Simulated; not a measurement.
**Geometry relaxation of GaAs**

System: GaAs (F-43m, 2 atoms in the cell).
Method: DFT, LDA, plane waves, PAW, spin-polarised.

The structure derives from a Materials Project entry. Figures and captions count atoms from 1; the log counts them from 0 in places.

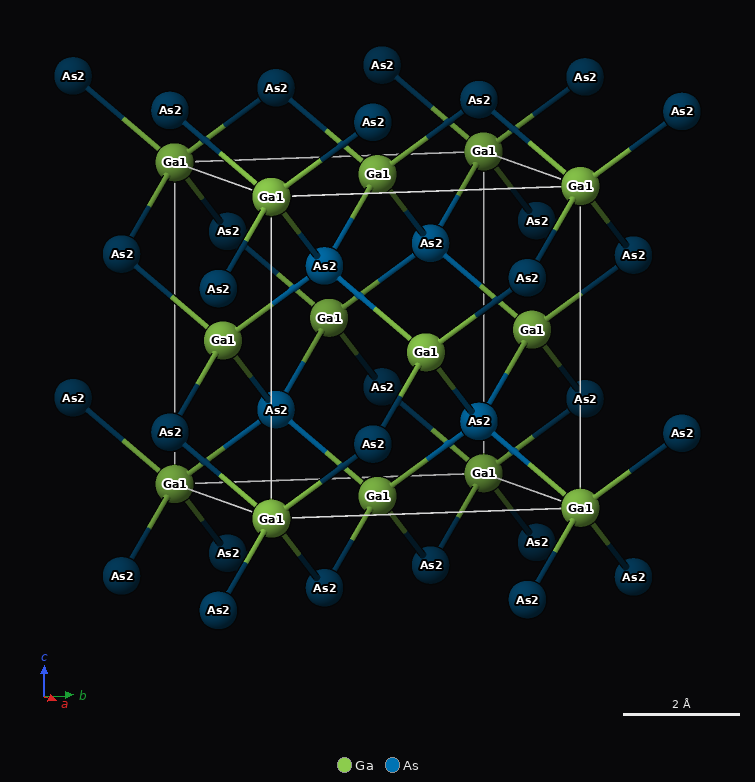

**Figure 1.** The structure as given in the input (ball-and-stick view of the cell 4 times as large as that of the calculation, set on its symmetry axes, seen slightly off an axis; neighbours outside the cell are drawn fainter; atoms are numbered from 1 in the order of the input).

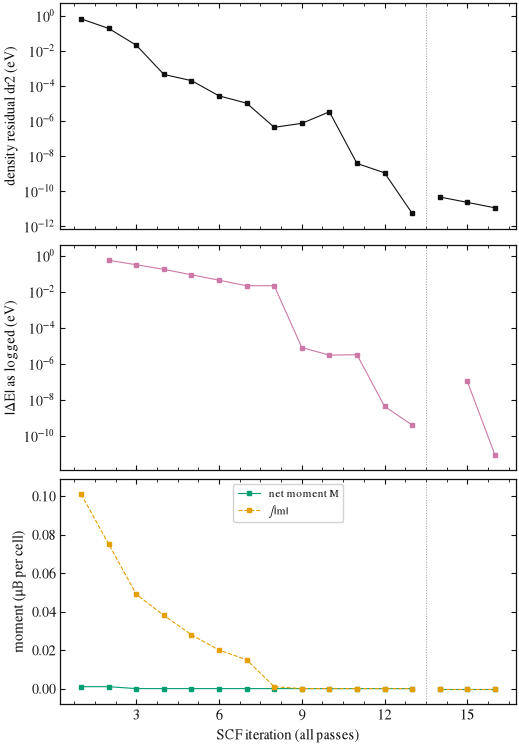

**Figure 2.** Convergence of the self-consistent field: density residual dr2, size of the energy change and magnetic moment against the SCF iteration. The dotted lines part the SCF passes of the relaxation: geometry steps, rejected trials and re-solves on a re-selected basis. The passes take 13 and 3 iterations. The net moment stays at 0.0 μB per cell, and ∫|m| falls to zero.

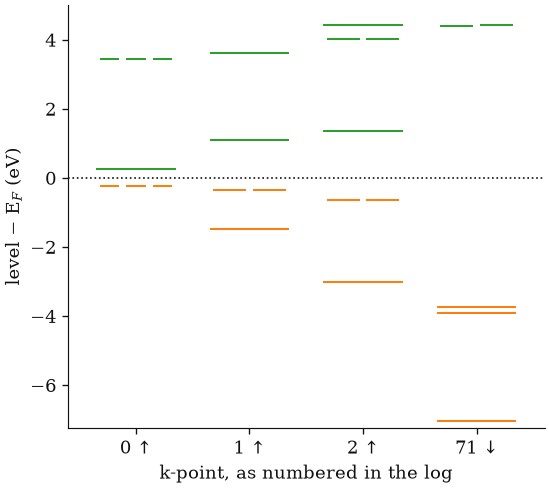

**Figure 3.** Kohn–Sham levels near the Fermi level (dotted) at the few k-points that the log prints; levels within 0.02 eV of each other stand side by side. Among these points the highest filled and lowest empty levels are 0.49 eV apart, which is the gap on the mesh.

The input and output of the run follow.

Input file
```yaml
crystal:
  lattice:
    - [0.0, 2.8016907859, 2.8016907859]
    - [2.8016907859, 0.0, 2.8016907859]
    - [2.8016907859, 2.8016907859, 0.0]
  atoms:
    - { symbol: Ga, position: [0.0, 0.0, 0.0], spin: 2.0 }
    - { symbol: As, position: [0.75, 0.75, 0.75], spin: 2.0 }
basis:
  ecutwfc: 420
  precision: f64
kpoints:
  mp_grid: { grid: [12, 12, 12] }
hamiltonian:
  xc: lda
scf:
  occupations: { method: gaussian, width: 0.02 }
  eigensolver: { kind: davidson }
output:
  forces: true
  eigenvalues: true
  stress: true
relax:
  adjacent_minimum: "off"
  f_tol: 0.02
  max_steps: 80
  cell: { stress_tol: 0.05 }
  max_displacement: 0.1
magnetization:
  spin_polarized: true
```

Launch command:
```bash
dft run input.yaml --threads 4 --pin off --max-ram 8192MiB --backend cpu --events-out ev --progress --plain --runs-dir out
```

Output
```
Engine: dft, x86_64-unknown-linux-gnu
Pseudopotentials: kind: paw
Pseudopotential: Ga, paw, valence charge 13, recommended cutoff 420 eV (normal), Ga.paw
Pseudopotential: As, paw, valence charge 15, recommended cutoff 420 eV (normal), As.paw
Functional definition: SPW92
  exchange = slater_x
  correlation = pw_c
Crystal: 2 atoms, lattice volume = 43.984 Å³
Basis set: ecut = 420 eV, 869 PW (Γ)
Bands: 20, of which v1, the nominal top of the filled ones, is band 14 counted from 1 (13 counted from 0)
Symmetry: 24 space group operations
Space group: F-43m (ITA 216), of the structure as read, at distance tolerance 3.5e-5 Å
Magnetic group: BNS 216.74 (UNI 1576), of the structure as read, at distance tolerance 3.5e-5 Å
k-points: 72 of 1728 (time reversal used)
Non-local potential: Ga, projectors of the file, l = 0: 2, l = 1: 2, l = 2: 3, l = 3: 1
Non-local potential: As, projectors of the file, l = 0: 2, l = 1: 2, l = 2: 3, l = 3: 1
PAW form: soft (Blöchl's): semilocal exchange-correlation on the pseudo side does not see the compensation charge
PAW frozen core: Ga, regenerated for the run's functional, and the local potential with it (the file was generated under x = pbe(κ = 0.804, μ = 0.2195149727645171), c = pbe(β = 0.06672455060314922))
PAW frozen core: As, regenerated for the run's functional, and the local potential with it (the file was generated under x = pbe(κ = 0.804, μ = 0.2195149727645171), c = pbe(β = 0.06672455060314922))
PAW one-centre angular grid: Ga, 590 points (default); XC on 64 Gauss nodes
PAW one-centre angular grid: As, 590 points (default); XC on 64 Gauss nodes
Initial density: superposition of atomic densities (chi_scale 0.1, normalization cell)
Starting moments: Σ|m| = 4 μB on 2 of 2 sites
Initial wavefunctions: pseudopotential atomic-orbital guess
Functional: x = slater, c = lda
iter 1 solved again at ethr=2.37e-3 eV; its pass at ethr=1.00e-1 eV (dr2=6.63e-1 eV) is discarded
SCF iter   1: F=—  HF=-8480.076115 eV  |F-HF|=—  |Δ(HF+E_count)|=         —  Δρ=1.81e-1 (↑1.81e-1 ↓1.81e-1)  dr2=6.75e-1  dr2_m=1.31e1  M=0.001 μB ∫|m|=0.101 μB  β_m=0.30  ethr=2.37e-3  ⟨swp⟩=4.1  Hψ=14965  notcnv=0
preconditioner: auto → none  [insulator: Δε(μ)=0.493 eV  Ē_g=16.957 eV  σ=0.020 eV  W_gap=0.67  n_scr=14 (ndim 8)  ℏωp=23.8 eV  f_vac=0.000  D(μ)=0.04/eV (n_scr^D=0)  ε∞_Penn≈3.0]
SCF iter   2: F=—  HF=-8480.633257 eV  |F-HF|=—  |Δ(HF+E_count)|=   5.57e-1  Δρ=1.28e-1 (↑1.26e-1 ↓1.28e-1)  dr2=1.92e-1  dr2_m=6.47e0  M=0.001 μB ∫|m|=0.075 μB  β_m=0.30  ethr=2.37e-3  ⟨swp⟩=2.6  Hψ=5892  notcnv=0  defer=4
SCF iter   3: F=—  HF=-8480.948343 eV  |F-HF|=—  |Δ(HF+E_count)|=   3.15e-1  Δρ=9.07e-2 (↑8.84e-2 ↓9.07e-2)  dr2=2.12e-2  dr2_m=3.23e0  M=0.000 μB ∫|m|=0.049 μB  β_m=0.30  ethr=6.86e-4  ⟨swp⟩=3.5  Hψ=7256  notcnv=0  defer=33
iter 4 solved again at ethr=1.64e-6 eV; its pass at ethr=7.57e-5 eV (dr2=4.59e-4 eV) is discarded
SCF iter   4: F=—  HF=-8481.123154 eV  |F-HF|=—  |Δ(HF+E_count)|=   1.75e-1  Δρ=6.31e-2 (↑6.26e-2 ↓6.31e-2)  dr2=4.60e-4  dr2_m=1.59e0  M=0.000 μB ∫|m|=0.038 μB  β_m=0.30  ethr=1.64e-6  ⟨swp⟩=2.9  Hψ=13140  notcnv=0  defer=37
SCF iter   5: F=—  HF=-8481.210749 eV  |F-HF|=—  |Δ(HF+E_count)|=   8.76e-2  Δρ=4.46e-2 (↑4.39e-2 ↓4.46e-2)  dr2=2.04e-4  dr2_m=7.89e-1  M=0.000 μB ∫|m|=0.028 μB  β_m=0.30  ethr=1.64e-6  ⟨swp⟩=3.7  Hψ=7488  notcnv=0  defer=16
SCF iter   6: F=—  HF=-8481.254387 eV  |F-HF|=—  |Δ(HF+E_count)|=   4.36e-2  Δρ=3.13e-2 (↑3.10e-2 ↓3.13e-2)  dr2=2.76e-5  dr2_m=3.92e-1  M=0.000 μB ∫|m|=0.020 μB  β_m=0.30  ethr=7.27e-7  ⟨swp⟩=4.1  Hψ=8004  notcnv=0  defer=8
Mixer restart at iter 6: flushing history
spin-set hold released at iteration 6 (site moments contracting): the magnetisation degrees of freedom join the quasi-Newton model from the next iteration; the mixer history was flushed
SCF iter   7: F=—  HF=-8481.276064 eV  |F-HF|=—  |Δ(HF+E_count)|=   2.17e-2  Δρ=2.20e-2 (↑2.19e-2 ↓2.20e-2)  dr2=1.06e-5  dr2_m=1.94e-1  M=0.000 μB ∫|m|=0.015 μB  β_m=0.65  ethr=9.86e-8  ⟨swp⟩=4.0  Hψ=8708  notcnv=0  defer=4
SCF iter   8: F=—  HF=-8481.297555 eV  |F-HF|=—  |Δ(HF+E_count)|=   2.15e-2  Δρ=1.31e-4 (↑1.25e-4 ↓1.31e-4)  dr2=4.48e-7  dr2_m=6.46e-6  M=0.000 μB ∫|m|=0.001 μB  β_m=0.82  ethr=3.77e-8  ⟨swp⟩=4.0  Hψ=9847  notcnv=0  defer=3
SCF iter   9: F=—  HF=-8481.297563 eV  |F-HF|=—  |Δ(HF+E_count)|=   8.04e-6  Δρ=4.59e-5 (↑4.59e-5 ↓3.40e-5)  dr2=7.51e-7  dr2_m=3.98e-7  M=0.000 μB ∫|m|=0.000 μB  β_m=0.91  ethr=1.60e-9  ⟨swp⟩=4.0  Hψ=7275  notcnv=0  defer=1
SCF iter  10: F=—  HF=-8481.297566 eV  |F-HF|=—  |Δ(HF+E_count)|=   3.05e-6  Δρ=5.27e-5 (↑4.97e-5 ↓5.27e-5)  dr2=3.42e-6  dr2_m=6.93e-9  M=0.000 μB ∫|m|=0.000 μB  β_m=0.65  ethr=1.60e-9  ⟨swp⟩=4.1  Hψ=7501  notcnv=0  defer=1
SCF iter  11: F=—  HF=-8481.297563 eV  |F-HF|=—  |Δ(HF+E_count)|=   3.23e-6  Δρ=4.40e-6 (↑2.82e-6 ↓4.40e-6)  dr2=3.90e-9  dr2_m=5.04e-9  M=0.000 μB ∫|m|=0.000 μB  β_m=0.70  ethr=1.60e-9  ⟨swp⟩=4.0  Hψ=7381  notcnv=0  defer=1
SCF iter  12: F=—  HF=-8481.297563 eV  |F-HF|=—  |Δ(HF+E_count)|=   4.40e-9  Δρ=2.00e-6 (↑2.00e-6 ↓9.03e-7)  dr2=1.14e-9  dr2_m=8.06e-10  M=0.000 μB ∫|m|=0.000 μB  β_m=0.70  ethr=1.39e-11  ⟨swp⟩=3.0  Hψ=6199  notcnv=0  defer=1
SCF iter  13: F=-8481.297563 eV  HF=-8481.297563 eV  |F-HF|=1.09e-11  |Δ(HF+E_count)|=  4.04e-10  Δρ=2.19e-7 (↑2.19e-7 ↓1.74e-7)  dr2=5.62e-12  dr2_m=1.35e-11  M=0.000 μB ∫|m|=0.000 μB  ethr=4.06e-12  ⟨swp⟩=3.3  Hψ=6546  notcnv=0  defer=1
WARN: the starting moments were not kept: the SCF closed with an absolute magnetisation of 2.7e-6 μB, where they sum to 4 μB in size (2 sites). That is at most 0.1 of that sum. Measured as dr2_m measures the in/out step, that magnetisation stands 9.5e-13 eV from none, at or under the dr2_threshold of 1.0e-7 eV: it is no larger than a step whose dr2_m would equal this threshold. The system may hold no moment; this SCF shows only that its start led to no more than that. To try another start: raise the starting moments (crystal.atoms[].spin, magnetization.per_species, magnetization.initial_magnetization, or on a non-collinear deck that types none of these the spinor_matrix: blocks that start its atoms; where the total moment is fixed, keep their sum and leave initial_magnetization as it is; typed ones take the place of any that the run laid by itself, positive ones on a crystal's lanthanoids without a Hubbard term where scf.initial_density.shell_occupations: [] is typed) or, if the notice of its spin-set hold's release reads "site moments contracting" or "site moments show no strong build", lengthen the hold (scf.mixing.spin_hold: { on: { confirm: 4 } }). Each may lead to a state that holds a moment. A second SCF, from the converged charge density, with the starting moments and any scf.initial_density.shell_occupations laid on it anew, would have followed, and was not run: the deck does not ask for one (magnetization.retry_lost_moments is false, the default). To let it run, set magnetization.retry_lost_moments: true and run the deck again, where that key's refused combinations let it; where memory then withholds it, that run's warning says so.
SCF 1 converged in 13 iterations: F = -8481.297563 eV  dr2 = 5.62e-12
  Residual-converged pass: ⟨swp⟩=1.5  Hψ=3446  notcnv=0  max |occ|·‖R‖ = 6.5e-6 eV (tolerance 6.7e-6 eV)  dr2=5.68e-12  dr2_m=1.37e-11  dr2_onsite=2.80e-11  max |Δocc| = 3.2e-71
  greatest PAW one-centre occupation: 0.999 electrons in one spin orbital (limit 2), on the As atom at site 1 (counted from 0), in its partial waves of l = 2
relax step   1: F+E_penalty+E_count = -8481.29756326 eV  Δ(F+E_penalty+E_count) = +0.000e0 eV  max|allowed force component| = 1.018e-16 eV/Å  Δτ_max = 0.0000 Å  P = -0.006 GPa  Ω = 43.984 Å³  (13 SCF iters, dr2 threshold 1.00e-7 eV, accepted)
Initial density: handed on by an earlier stage of this run
Starting moments: Σ|m| = 4 μB on 2 of 2 sites; this step starts from the density that it was given
Initial wavefunctions: pseudopotential atomic-orbital guess (no wavefunctions were taken with the density)
iter 1 solved again at ethr=1.66e-6 eV; its pass at ethr=1.00e-1 eV (dr2=4.65e-4 eV) is discarded
SCF iter   1: F=—  HF=-8481.297563 eV  |F-HF|=—  |Δ(HF+E_count)|=         —  Δρ=3.78e-7 (↑2.88e-7 ↓3.78e-7)  dr2=4.78e-11  dr2_m=1.35e-11  M=0.000 μB ∫|m|=0.000 μB  β_m=0.30  ethr=1.66e-6  ⟨swp⟩=12.6  Hψ=23358  notcnv=18
eigensolver tolerance schedule: the retry pair's looser diagonalisation over-reported the residual by 9725308.39 of it (diagonalisation noise at an unbounded share of the residual, at the tolerance the schedule requests for it); recorded, not acted on — ethr = c·dr2/N_el stays at c = 1.0e-1
preconditioner: auto → none  [insulator: Δε(μ)=0.486 eV  Ē_g=17.335 eV  σ=0.020 eV  W_gap=1.00  n_scr=14 (ndim 8)  ℏωp=23.8 eV  f_vac=0.068  D(μ)=0.00/eV (n_scr^D=0)  ε∞_Penn≈2.9]
SCF iter   2: F=—  HF=-8481.297563 eV  |F-HF|=—  |Δ(HF+E_count)|=   1.06e-7  Δρ=2.44e-7 (↑2.44e-7 ↓1.71e-7)  dr2=2.36e-11  dr2_m=7.85e-12  M=0.000 μB ∫|m|=0.000 μB  β_m=0.27  ethr=1.00e-12  ⟨swp⟩=5.9  Hψ=11205  notcnv=0
SCF iter   3: F=-8481.297563 eV  HF=-8481.297563 eV  |F-HF|=1.46e-11  |Δ(HF+E_count)|=  9.09e-12  Δρ=1.95e-7 (↑1.95e-7 ↓1.32e-7)  dr2=1.16e-11  dr2_m=5.82e-12  M=0.000 μB ∫|m|=0.000 μB  ethr=1.00e-12  ⟨swp⟩=2.0  Hψ=4896  notcnv=0
the starting moments were not kept: the SCF closed with an absolute magnetisation of 1.8e-6 μB, where they sum to 4 μB in size (2 sites). That is at most 0.1 of that sum. Measured as dr2_m measures the in/out step, that magnetisation stands 4.2e-13 eV from none, at or under the dr2_threshold of 2.0e-11 eV: it is no larger than a step whose dr2_m would equal this threshold.
SCF 2 converged in 3 iterations: F = -8481.297563 eV  dr2 = 1.16e-11
  Residual-converged pass: ⟨swp⟩=4.0  Hψ=7541  notcnv=0  max |occ|·‖R‖ = 1.0e-8 eV (tolerance 1.0e-8 eV)  dr2=1.07e-11  dr2_m=5.87e-12  dr2_onsite=1.21e-11  max |Δocc| = 8.1e-74
relax step   2: F+E_penalty+E_count = -8481.29756326 eV  Δ(F+E_penalty+E_count) = -7.276e-12 eV  max|allowed force component| = 1.110e-16 eV/Å  Δτ_max = 0.0000 Å  P = -0.006 GPa  Ω = 43.984 Å³  stress off target by 5.67e-3 GPa  SCF on the basis re-selected at this cell (its energy is not comparable with the rows above)  (3 SCF iters)
basis re-selected at this cell: Δ(F+E_penalty+E_count) = -7.276e-12 eV, ΔP = +0.000 GPa vs the last step (what re-selecting the basis moved, of the pressure what is left beyond the Pulay correction that the steps carried, after the strain that the cell walked since its last selection, with what the two solves' SCF thresholds leave and, on support functions, any second-order correction that the steps lacked; it is no measure of the basis error at this ecutwfc). This SCF's stress stands 5.67e-3 GPa from its target on what of the cell is left free (relax.cell.stress_tol is 5.00e-2 GPa) and its largest allowed force component is 1.11e-16 eV/Å (relax.f_tol is 2.00e-2 eV/Å): within both
SCF converged after 3 iterations
Magnetization: 0.0000 μB (14.0000 up, 14.0000 down)
Absolute magnetization: 0.0000 μB (∫|ρ↑−ρ↓|, with the PAW one-centre terms)
Spin contamination: 0.0000 ħ² per cell (⟨S²⟩ above its minimum at these occupations)
Per-site moments (μB) at R_I (Å): [(-3.5281860555300073e-7, 1.0008633500820028), (5.684207096926231e-7, 1.0008633500820028)]
Free energy (F): -8481.297563 eV
Harris-Foulkes:  -8481.297563 eV  (|F-HF|=1.46e-11)
Internal energy: -8481.297563 eV  (E = F + TS)
E sigma→0 (E₀):  -8481.297563 eV
Fermi energy:    8.481510 eV
--- Per-component energies (eV) ---
  E_band       = -315.036014
  E_kinetic    = 220.937648
  E_local      = -3887.743140  (includes V_loc(G=0)·N_el)
  E_nonlocal   = -238.592299
  E_hartree    = 1958.217778
  E_xc         = -148.328579
  E_vxc        = -138.914589  (∫ρ·V_xc dr)
  E_paw        = -3666.630184  (= ΣΔE_a)
  E_vpaw       = -187.158896  (= ΣTr[D̂ρ^β])
  E_aug_tail   = -0.000107  (compensation charges beyond the density's cutoff)
  E_ewald      = -2722.962392
  E_core_change = 3.803710  (= ΣΔE_core)
  E_smearing   = -0.000000  (= −TS)
  E_closure    = 0.000000  (closes the sum)
  Σ components = -8481.297563   (vs F -8481.297563, Δ=0.00e0)
--- Forces (eV/Å), atoms counted from 1 ---
  atom   1  Ga    -0.00000000     0.00000000     0.00000000
  atom   2  As     0.00000000     0.00000000    -0.00000000
  max |Σ_I F_I| component: 1.85e-16 eV/Å
--- Stress (GPa, compression-positive) ---
       -0.005673      -0.000000      -0.000000
       -0.000000      -0.005673       0.000000
       -0.000000       0.000000      -0.005673
  P = ⅓ Tr σ = -0.0057 GPa (-0.057 kbar)
--- Band table (eV; the first three rows and the last of 144) ---
  k-point 0 ↑: bands = ["-27.0886", "-27.0886", "-27.0886", "-27.0775", "-27.0775", "-6.7099", "-6.7099", "-6.7099", "-6.6250", "-6.6250", "-4.7399", "8.2379", "8.2379", "8.2379", "8.7242", "11.9334", "11.9334", "11.9334", "15.6725", "18.5249"]
  k-point 1 ↑: bands = ["-27.0886", "-27.0885", "-27.0885", "-27.0775", "-27.0775", "-6.7170", "-6.7081", "-6.7081", "-6.6252", "-6.6252", "-4.6549", "6.9846", "8.1186", "8.1186", "9.5834", "12.0872", "12.1085", "12.1085", "16.1634", "17.9185"]
  k-point 2 ↑: bands = ["-27.0885", "-27.0884", "-27.0884", "-27.0775", "-27.0775", "-6.7353", "-6.7034", "-6.7034", "-6.6253", "-6.6253", "-4.4074", "5.4494", "7.8399", "7.8399", "9.8334", "12.4977", "12.4977", "12.8979", "17.0751", "17.3385"]
  k-point 71 ↓: bands = ["-27.0883", "-27.0879", "-27.0866", "-27.0777", "-27.0768", "-6.8182", "-6.6758", "-6.6621", "-6.6368", "-6.6214", "-2.0660", "1.4370", "4.5555", "4.7462", "12.8914", "12.8993", "13.6262", "14.2068", "19.3843", "20.6471"]
--- Relaxed structure (1 steps of the walk, 1 accepted, 1 SCFs on fresh bases) ---
  F+E_penalty+E_count = -8481.29756326 eV   max|allowed force component| = 1.110e-16 eV/Å   (the final SCF, on the basis selected at the relaxed cell)
  cell:  # Å, volume = 43.9836 Å³
    - [0.0, 2.8016907859, 2.8016907859]
    - [2.8016907859, 0.0, 2.8016907859]
    - [2.8016907859, 2.8016907859, 0.0]
  atoms:
    - { symbol: Ga, position: [0.0, 0.0, 0.0] }
    - { symbol: As, position: [0.75, 0.75, 0.75] }
```

Trajectory as extended XYZ (Å, eV, eV/Å), 2 frames, from step=1 to step=2
```
2
Lattice="0.0000 2.8017 2.8017 2.8017 0.0000 2.8017 2.8017 2.8017 0.0000" Properties=species:S:1:pos:R:3:forces:R:3 step=1 energy=-8481.29756 pressure_GPa=-0.01
Ga    0.0000    0.0000    0.0000    0.0000   0.0000   0.0000
As    4.2025    4.2025    4.2025    0.0000   0.0000   0.0000
2
Lattice="0.0000 2.8017 2.8017 2.8017 0.0000 2.8017 2.8017 2.8017 0.0000" Properties=species:S:1:pos:R:3:forces:R:3 step=2 energy=-8481.29756 pressure_GPa=-0.01
Ga    0.0000    0.0000    0.0000    0.0000   0.0000   0.0000
As    4.2025    4.2025    4.2025    0.0000   0.0000   0.0000
```

Results in brief

| quantity | value |
| --- | --- |
| outcome | converged |
| space group (tolerance 0.01 Å) | F-43m (216) |
| electrons treated | 28 |
| free energy | −8481.2976 eV |
| Fermi energy | 8.482 eV |
| gap on the k-point mesh | 0.49 eV |
| net moment of the cell | 0.00 μB |
| integrated absolute moment | 0.00 μB |
| pressure | −0.01 GPa |
| final volume | 43.98 Å³ |
| largest force (length of the vector) at the end | under 0.001 eV/Å |
| final cell | a = 3.962 Å, b = 3.962 Å, c = 3.962 Å, α = 60.00°, β = 60.00°, γ = 60.00° |
| hardware | 4 threads of Intel Xeon (Granite Rapids), 96 GiB of memory available, shared host |
| wall time | 4.5 s (CPU time 17 s) |
| peak memory | 0.44 GiB |

Notes

Settings chosen away from the usual ones: relax.f_tol set to 0.02 (from 0.005); relax.max_displacement set to 0.1; magnetization set to {"spin_polarized": true}; scf.eigensolver.kind set to davidson; basis.precision set to f64. Warnings of the run: some starting moments were not kept.
